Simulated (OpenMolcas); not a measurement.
Run report: Cr⁴⁺, multiconfigurational calculation

- system: Cr⁴⁺, among 4 point charges of −2 e at 1.65 Å, tetrahedron (Td), whose field is part of the energies.
- method: state-averaged CASSCF, active space 2 electrons in the shell 3d, basis ANO-RCC-VDZP, DKH2 scalar Hamiltonian, spin-orbit coupling by RASSI with atomic mean-field integrals (OpenMolcas)

## Input file
```
&GATEWAY
Coord
1

Cr 0.0 0.0 0.0
Basis=ANO-RCC-VDZP
Group=NoSym
NoMove
AngMom=0.0 0.0 0.0
AMFI
XField
4 Angstrom 0
0.952628 0.952628 0.952628 -2.000000
0.952628 -0.952628 -0.952628 -2.000000
-0.952628 0.952628 -0.952628 -2.000000
-0.952628 -0.952628 0.952628 -2.000000
&SEWARD
&RASSCF
FileOrb=start.orb
Symmetry=1
Spin=3
nActEl=2 0 0
Inactive=9
Ras2=5
CIRoot=10 10 1
SDav=10
CIMx=300
Iter=120 100
PrWF=0.3
OrbListing=Nothing
MaxOrb=0
>>> COPY $Project.JobIph JOB001
&RASSCF
FileOrb=start.orb
Symmetry=1
Spin=1
nActEl=2 0 0
Inactive=9
Ras2=5
CIRoot=15 15 1
SDav=15
CIMx=300
Iter=120 100
PrWF=0.3
OrbListing=Nothing
MaxOrb=0
>>> COPY $Project.JobIph JOB002
&RASSI
NrOfJobIphs=2 10 15
1 2 3 4 5 6 7 8 9 10
1 2 3 4 5 6 7 8 9 10 11 12 13 14 15
IphNames
JOB001
JOB002
EJob
SpinOrbit
DIPRint=1.0
SOCoupling=1000.0
Subsets=2
Property=9
'ANGMOM' 1 'ANGMOM' 2 'ANGMOM' 3 'MLTPL  1' 1 'MLTPL  1' 2 'MLTPL  1' 3
'AMFI' 1 'AMFI' 2 'AMFI' 3
SOProperty=3
'ANGMOM' 1 'ANGMOM' 2 'ANGMOM' 3
```

The file start.orb holds starting orbitals from an earlier step. A driver script formed the levels outside the program, from RASSI's spin-orbit matrix and the active-space energies, averaged over the components of each term or state.

Run as:
```bash
OMP_NUM_THREADS=1 MOLCAS_MEM=1689 MOLCAS_PROJECT=a pymolcas a.inp > a.log  # once for each step of the input, in one work folder
```

## The program's output (extracts)
```
--- SEWARD ---
Basis set label: CR.ANO-RCC...5S4P2D1F.

      Electronic valence basis set:
      ------------------
      Associated Effective Charge  24.000000 au
      Associated Actual Charge     24.000000 au
      Nuclear Model: Point charge

      Shell  nPrim  nBasis  Cartesian Spherical Contaminant
         s      21       5        X
         p      15       4        X
         d      10       2                 X
         f       6       1                 X
                  Relativistic Douglas-Kroll-Hess integrals:
                    - DKH order of Hamiltonian: 2
                    - DKH order of Properties : 0
                  Atomic mean-field integrals
--- RASSCF ---
Wave function specifications:
      -----------------------------

      Number of closed shell electrons          18
      Number of electrons in active shells       2
      Max number of holes in RAS1 space          0
      Max nr of electrons in RAS3 space          0
      Number of inactive orbitals                9
      Number of active orbitals                  5
      Number of secondary orbitals              20
      Spin quantum number                      1.0
      State symmetry                             1
Orbital specifications:
      -----------------------

      Symmetry species                           1
                                                 a
      Frozen orbitals                            0
      Inactive orbitals                          9
      Active orbitals                            5
      RAS1 orbitals                              0
      RAS2 orbitals                              5
      RAS3 orbitals                              0
      Secondary orbitals                        20
      Deleted orbitals                           0
      Number of basis functions                 34
      Number of CSFs                            10
      Number of root(s) required                10
      Iter CI   SX   CI       RASSCF       Energy    max ROT     max BLB   max BLB  Level Ln srch  Step   QN
          iter iter root      energy       change     param      element    value   shift minimum  type update
 Nr of preliminary CI iterations:   1
      Total energies have been shifted. Add                -1000.00 au
        1   1    8    0   -55.81002275    0.00E+00  -2.88E-01*   8  21 1 -5.97E-01*  0.00   0.00    SX    NO
        2   1    8    0   -56.22984631   -4.20E-01*  3.37E-02    7  20 1  1.76E-01*  0.24   0.00    SX    NO
        3   1    7    0   -56.24223823   -1.24E-02*  1.87E-02    8  21 1 -2.18E-02*  0.17   0.00    SX    NO
        4   1    7    0   -56.24306604   -8.28E-04*  7.63E-03    9  22 1  1.15E-02*  0.19   0.00    SX    NO
        5   1    6    0   -56.24316976   -1.04E-04* -2.60E-03    8  21 1 -3.49E-03*  0.18   0.73    QN   YES
        6   1    5    0   -56.24318743   -1.77E-05* -1.26E-04    9  10 1  2.96E-04*  0.18   1.01    QN   YES
        7   1    5    0   -56.24318755   -1.18E-07*  3.79E-05    9  10 1  1.07E-04*  0.19   1.12    QN   YES
        8   1    4    0   -56.24318757   -1.54E-08*  4.62E-06    3  20 1 -6.45E-06   0.19   1.05    QN   YES
        9   1    3    0   -56.24318757   -1.19E-10  -3.37E-07    6  16 1 -8.06E-07   0.19   1.05    QN   YES
      Convergence after  9 iterations
       10   1    3    0   -56.24318757   -1.82E-12  -3.37E-07    6  16 1 -9.95E-08   0.19   1.05    QN   YES
      Natural orbitals and occupation numbers for root  1
      sym 1:   1.000000   0.000000   0.000000   1.000000  -0.000000
      Natural orbitals and occupation numbers for root  2
      sym 1:  -0.000000   0.123920   0.123920   0.876080   0.876080
      Natural orbitals and occupation numbers for root  3
      sym 1:  -0.000000   0.913345   0.913345   0.086655   0.086655
::    RASSCF root number  1 Total energy:  -1056.28637294
::    RASSCF root number  2 Total energy:  -1056.27195361
::    RASSCF root number  3 Total energy:  -1056.27195361
::    RASSCF root number  4 Total energy:  -1056.27195361
::    RASSCF root number  5 Total energy:  -1056.26071893
::    RASSCF root number  6 Total energy:  -1056.26071893
::    RASSCF root number  7 Total energy:  -1056.26071893
::    RASSCF root number  8 Total energy:  -1056.18249503
::    RASSCF root number  9 Total energy:  -1056.18249503
::    RASSCF root number 10 Total energy:  -1056.18249503
--- RASSCF ---
Wave function specifications:
      -----------------------------

      Number of closed shell electrons          18
      Number of electrons in active shells       2
      Max number of holes in RAS1 space          0
      Max nr of electrons in RAS3 space          0
      Number of inactive orbitals                9
      Number of active orbitals                  5
      Number of secondary orbitals              20
      Spin quantum number                      0.0
      State symmetry                             1
Orbital specifications:
      -----------------------

      Symmetry species                           1
                                                 a
      Frozen orbitals                            0
      Inactive orbitals                          9
      Active orbitals                            5
      RAS1 orbitals                              0
      RAS2 orbitals                              5
      RAS3 orbitals                              0
      Secondary orbitals                        20
      Deleted orbitals                           0
      Number of basis functions                 34
      Number of CSFs                            15
      Number of root(s) required                15
      Iter CI   SX   CI       RASSCF       Energy    max ROT     max BLB   max BLB  Level Ln srch  Step   QN
          iter iter root      energy       change     param      element    value   shift minimum  type update
 Nr of preliminary CI iterations:   1
      Total energies have been shifted. Add                -1000.00 au
        1   1    6    0   -56.15895054    0.00E+00  -1.27E-02   11  24 1 -6.62E-03*  0.18   0.00    SX    NO
        2   1    7    0   -56.15961522   -6.65E-04*  2.53E-03    7  20 1 -8.84E-03*  0.17   0.00    SX    NO
        3   1    6    0   -56.15965662   -4.14E-05* -1.12E-03    7  20 1  1.93E-03*  0.17   0.00    SX    NO
        4   1    6    0   -56.15966117   -4.54E-06*  4.15E-04    7  20 1 -8.02E-04*  0.17   0.00    SX    NO
        5   1    5    0   -56.15966172   -5.56E-07* -1.16E-04    7  20 1  2.64E-04*  0.17   0.74    QN   YES
        6   1    3    0   -56.15966180   -8.02E-08*  1.90E-06    7  11 1 -7.96E-06   0.17   1.00    QN   YES
        7   1    3    0   -56.15966180   -1.09E-10  -9.83E-07    7  11 1 -2.71E-06   0.17   1.43    QN   YES
      Convergence after  7 iterations
        8   1    3    0   -56.15966180   -1.18E-11  -9.83E-07    6  16 1  2.49E-07   0.17   1.43    QN   YES
      Natural orbitals and occupation numbers for root  1
      sym 1:   0.835210   0.000058   0.161676   0.835210   0.167846
      Natural orbitals and occupation numbers for root  2
      sym 1:   0.835210   0.219662   0.058044   0.835210   0.051874
      Natural orbitals and occupation numbers for root  3
      sym 1:   0.051907   0.662637   0.467262   0.310539   0.507654
::    RASSCF root number  1 Total energy:  -1056.20690691
::    RASSCF root number  2 Total energy:  -1056.20690691
::    RASSCF root number  3 Total energy:  -1056.19456300
::    RASSCF root number  4 Total energy:  -1056.19456300
::    RASSCF root number  5 Total energy:  -1056.19456300
::    RASSCF root number  6 Total energy:  -1056.16497965
::    RASSCF root number  7 Total energy:  -1056.16056250
::    RASSCF root number  8 Total energy:  -1056.16056250
::    RASSCF root number  9 Total energy:  -1056.16056250
::    RASSCF root number 10 Total energy:  -1056.15384239
::    RASSCF root number 11 Total energy:  -1056.15384239
::    RASSCF root number 12 Total energy:  -1056.15015289
::    RASSCF root number 13 Total energy:  -1056.15015289
::    RASSCF root number 14 Total energy:  -1056.15015289
::    RASSCF root number 15 Total energy:  -1055.99261363
--- RASSI ---
SPIN-FREE ENERGIES:
  (Shifted by EMIN (a.u.) =      -1056.2863729379)

 SF State       Relative EMIN(au)   Rel lowest level(eV)    D:o, cm**(-1)      L_eff

     1             0.0000000000        0.0000000000              0.0000         3.0
     2             0.0144193280        0.3923699033           3164.6767         3.0
     3             0.0144193280        0.3923699033           3164.6767         3.0
     4             0.0144193280        0.3923699033           3164.6767         3.0
     5             0.0256540037        0.6980810030           5630.4030         3.0
     6             0.0256540037        0.6980810030           5630.4030         3.0
     7             0.0256540037        0.6980810030           5630.4030         3.0
    11             0.0794660290        2.1623808095          17440.7774         2.2
    12             0.0794660290        2.1623808095          17440.7774         2.2
    13             0.0918099332        2.4982755545          20149.9513         2.1
    14             0.0918099332        2.4982755545          20149.9513         2.1
    15             0.0918099332        2.4982755545          20149.9513         2.1
    10             0.1038779033        2.8266617502          22798.5645         1.0
     8             0.1038779033        2.8266617502          22798.5645         1.0
     9             0.1038779033        2.8266617502          22798.5645         1.0
    16             0.1213932832        3.3032795157          26642.7461         4.0
    17             0.1258104389        3.4234764470          27612.1997         4.0
    18             0.1258104389        3.4234764470          27612.1997         4.0
    19             0.1258104389        3.4234764470          27612.1997         4.0
    20             0.1325305494        3.6063399690          29087.0935         3.9
    21             0.1325305494        3.6063399690          29087.0935         3.9
    22             0.1362200464        3.7067362975          29896.8445         3.9
    23             0.1362200464        3.7067362975          29896.8445         3.9
    24             0.1362200464        3.7067362975          29896.8445         3.9
    25             0.2937593054        7.9935979238          64472.7153         0.1
     Dipole printing threshold changed to   1.00000000E+00

++ Dipole transition strengths (spin-free states):
   -----------------------------------------------
     for osc. strength at least  1.00000000E+00

  ( Max oscillator strength is only    1.2121247106908865E-005 )
--
Eigenvalues of complex Hamiltonian:
   -----------------------------------
  (Shifted by EMIN (a.u.) =      -1056.2863729379)

 SO State       Relative EMIN(au)   Rel lowest level(eV)    D:o, cm**(-1)     J-value

     1            -0.0003534335        0.0000000000              0.0000         2.4
     2            -0.0003534335        0.0000000000              0.0000         2.4
     3            -0.0003534335        0.0000000000              0.0000         2.4
     4             0.0136637692        0.3814275172           3076.4204         2.4
     5             0.0141048613        0.3934302453           3173.2289         2.3
     6             0.0141048613        0.3934302453           3173.2289         2.3
     7             0.0141232795        0.3939314281           3177.2712         2.5
     8             0.0141232795        0.3939314281           3177.2712         2.5
     9             0.0141232795        0.3939314281           3177.2712         2.6
    10             0.0146138984        0.4072818486           3284.9496         2.6
    11             0.0146138984        0.4072818486           3284.9496         2.6
    12             0.0146138984        0.4072818486           3284.9496         2.7
    13             0.0247147326        0.6821395515           5501.8265         2.4
    14             0.0247147326        0.6821395515           5501.8265         2.4
    15             0.0247147326        0.6821395515           5501.8265         2.4
    16             0.0251001268        0.6926266621           5586.4108         2.7
    17             0.0251001268        0.6926266621           5586.4108         2.5
    18             0.0269443230        0.7428097969           5991.1651         3.4
    19             0.0269443230        0.7428097969           5991.1651         3.4
    20             0.0269443230        0.7428097969           5991.1651         2.0
    21             0.0278875300        0.7684757662           6198.1751         3.2
    22             0.0794017200        2.1702482882          17504.2329         1.5
    23             0.0794017200        2.1702482882          17504.2329         1.9
    24             0.0914913859        2.4992248559          20157.6079         1.4
    25             0.0914913859        2.4992248559          20157.6079         1.8
    26             0.0914913859        2.4992248559          20157.6079         1.7
    27             0.1023020754        2.7933987021          22530.2800         0.1
    28             0.1031260657        2.8158206226          22711.1250         0.7
    29             0.1031260657        2.8158206226          22711.1250         0.7
    30             0.1031260657        2.8158206226          22711.1250         1.0
    31             0.1047756081        2.8607069564          23073.1576         2.0
    32             0.1047756081        2.8607069564          23073.1576         1.0
    33             0.1050059313        2.8669743715          23123.7078         1.8
    34             0.1050059313        2.8669743715          23123.7078         1.8
    35             0.1050059313        2.8669743715          23123.7078         1.0
    36             0.1214204851        3.3136371339          26726.2859         3.2
    37             0.1258329456        3.4337063005          27694.7090         2.9
    38             0.1258329456        3.4337063005          27694.7090         2.9
    39             0.1258329456        3.4337063005          27694.7090         3.7
    40             0.1325654972        3.6169083619          29172.3333         3.3
    41             0.1325654972        3.6169083619          29172.3333         2.8
Weights of the five most important spin-orbit-free states for each spin-orbit state.

 SO State  Total energy (au)           Spin-free states, spin, and weights
 -------------------------------------------------------------------------------------------------------
    1        -0.000353       1 1.0  0.9770    2 1.0  0.0113    4 1.0  0.0100    3 1.0  0.0014   15 0.0  0.0001
    2        -0.000353       1 1.0  0.9770    3 1.0  0.0104    4 1.0  0.0067    2 1.0  0.0055   14 0.0  0.0002
    3        -0.000353       1 1.0  0.9770    3 1.0  0.0108    4 1.0  0.0060    2 1.0  0.0058   13 0.0  0.0001
    4         0.013664       3 1.0  0.3333    2 1.0  0.3333    4 1.0  0.3333    5 1.0  0.0000    7 1.0  0.0000
    5         0.014105       3 1.0  0.5726    2 1.0  0.1890    4 1.0  0.1789    6 1.0  0.0268    5 1.0  0.0222
    6         0.014105       4 1.0  0.4481    2 1.0  0.4380    3 1.0  0.0544    7 1.0  0.0295    5 1.0  0.0167
    7         0.014123       3 1.0  0.4769    4 1.0  0.4694    1 1.0  0.0227    2 1.0  0.0111    6 1.0  0.0094
    8         0.014123       2 1.0  0.4759    4 1.0  0.4684    1 1.0  0.0227    3 1.0  0.0130    6 1.0  0.0098
    9         0.014123       2 1.0  0.4703    3 1.0  0.4674    1 1.0  0.0227    4 1.0  0.0195    5 1.0  0.0101
   10         0.014614       4 1.0  0.4910    3 1.0  0.2814    2 1.0  0.2133    6 1.0  0.0070    7 1.0  0.0042
   11         0.014614       4 1.0  0.4711    2 1.0  0.3048    3 1.0  0.2098    6 1.0  0.0070    5 1.0  0.0042
   12         0.014614       3 1.0  0.4945    2 1.0  0.4676    4 1.0  0.0236    5 1.0  0.0071    7 1.0  0.0069
```

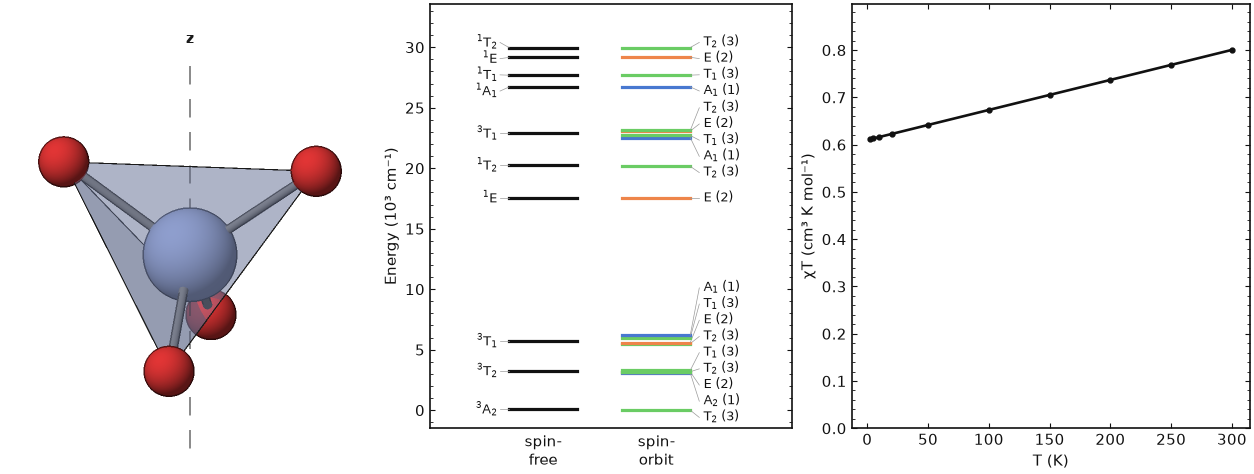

**Figure 1.** Cr⁴⁺ (3d²) among 4 point charges of −2 e at 1.65 Å, arranged as: tetrahedron (Td), with its levels and susceptibility. Labels give the representation in O, Td, D4 or D3 as the site allows (double group for half-integer spin) where it could be assigned and, in brackets, the degeneracy; spin-free states, where drawn, share the zero of the spin-orbit levels. Powder susceptibility by Van Vleck's formula. The ground level is T₂, 3-fold degenerate, 100 % from states of spin multiplicity 3. The next level lies at 3,080 cm⁻¹ (A₂). The lowest spin-free state is ³A₂, from the free-ion F term; of the same spin there follow at 3,160 cm⁻¹ (³T₂), 5,630 cm⁻¹ (³T₁) and 22,800 cm⁻¹ (³T₁) above it. A ligand-field fit to the spin-free states gives |10Dq| = 3,280 cm⁻¹, B = 1,250 and C = 4,730 cm⁻¹ (rms misfit 70 cm⁻¹). χT is 0.611 cm³ K mol⁻¹ at 2 K and 0.800 at 300 K, an effective moment of 2.53 μB.

## Key numbers

| quantity | value |
| --- | --- |
| outcome | converged |
| energy of the lowest spin-free term | −1056.28637 hartree |
| energy of the lowest spin-orbit level | −1056.28673 hartree |
| largest spread among components of a term | 0.0 cm⁻¹ |
| hardware | 1 thread of Arm Neoverse V1, 24 GiB of memory available, shared host |
| wall time | 5.1 s |

## Notes

Without dynamic correlation the splittings between terms come out too large, often by 20 to 50 %. Caveats: point charges lack covalency, field too small at true ligand charges.
